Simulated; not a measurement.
System: a (001) slab cut from Be3Ir (I4/mmm), of composition Be11Ir3 (not the bulk's), ended by Be planes, 14 atoms in the cell.

```yaml
crystal:
  lattice:
    - [3.27274, 0.00000, 0.00000]
    - [0.00000, 3.27274, 0.00000]
    - [0.00000, 0.00000, 25.88375]
  atoms:
    - { symbol: Be, position: [0.50000, 0.00000, 0.29296] }
    - { symbol: Be, position: [0.00000, 0.50000, 0.29296] }
    - { symbol: Be, position: [0.00000, 0.00000, 0.35264] }
    - { symbol: Ir, position: [0.50000, 0.50000, 0.35985] }
    - { symbol: Be, position: [0.00000, 0.50000, 0.43043] }
    - { symbol: Be, position: [0.50000, 0.00000, 0.43043] }
    - { symbol: Be, position: [0.50000, 0.50000, 0.50000] }
    - { symbol: Ir, position: [0.00000, 0.00000, 0.50000] }
    - { symbol: Be, position: [0.50000, 0.00000, 0.56957] }
    - { symbol: Be, position: [0.00000, 0.50000, 0.56957] }
    - { symbol: Be, position: [0.00000, 0.00000, 0.64736] }
    - { symbol: Ir, position: [0.50000, 0.50000, 0.64015] }
    - { symbol: Be, position: [0.00000, 0.50000, 0.70704] }
    - { symbol: Be, position: [0.50000, 0.00000, 0.70704] }
```

DFT PBE, spin-orbit coupling, plane waves, PAW, 11×11×1 k mesh, 420 eV cutoff.

What does the potential across the slab give for the work function?

The work function is 4.78 eV, the same on both faces. The two vacuum levels agree, so the slab has no net dipole along its normal. The outermost atoms are 10.7 Å apart, which leaves 15.2 Å of vacuum in a cell 25.9 Å high.

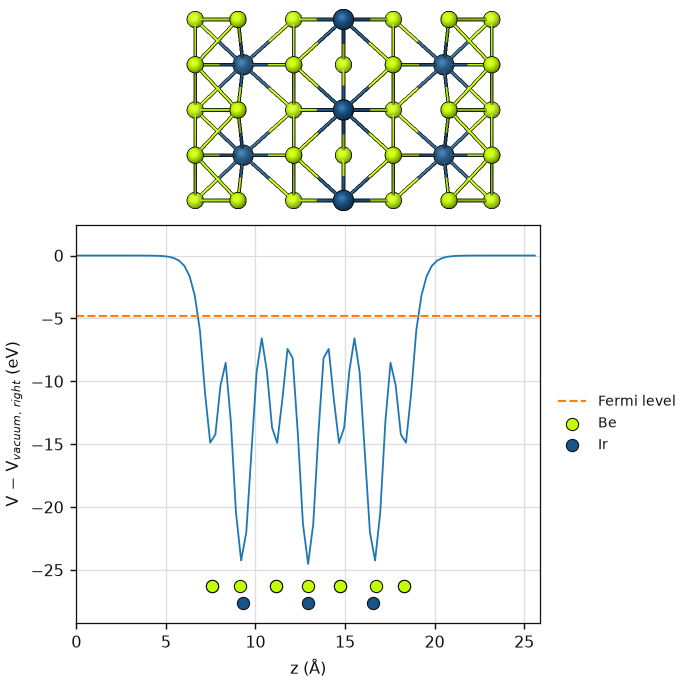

Plane-averaged electrostatic potential energy of an electron across the slab; circles at the bottom mark the heights of the atoms. The structure is drawn too.

Run time: the PBE single point with spin-orbit coupling behind this (14 atoms in its input) needed 15 min of wall time on 2 threads of Arm Neoverse V1, with a peak memory of 2.6 GiB. Command: `dft run input.yaml --threads 2 --pin off --max-ram 5632MiB --backend cpu --events-out ev --progress --plain --runs-dir out`. The host was shared with other jobs. The program was a development build.
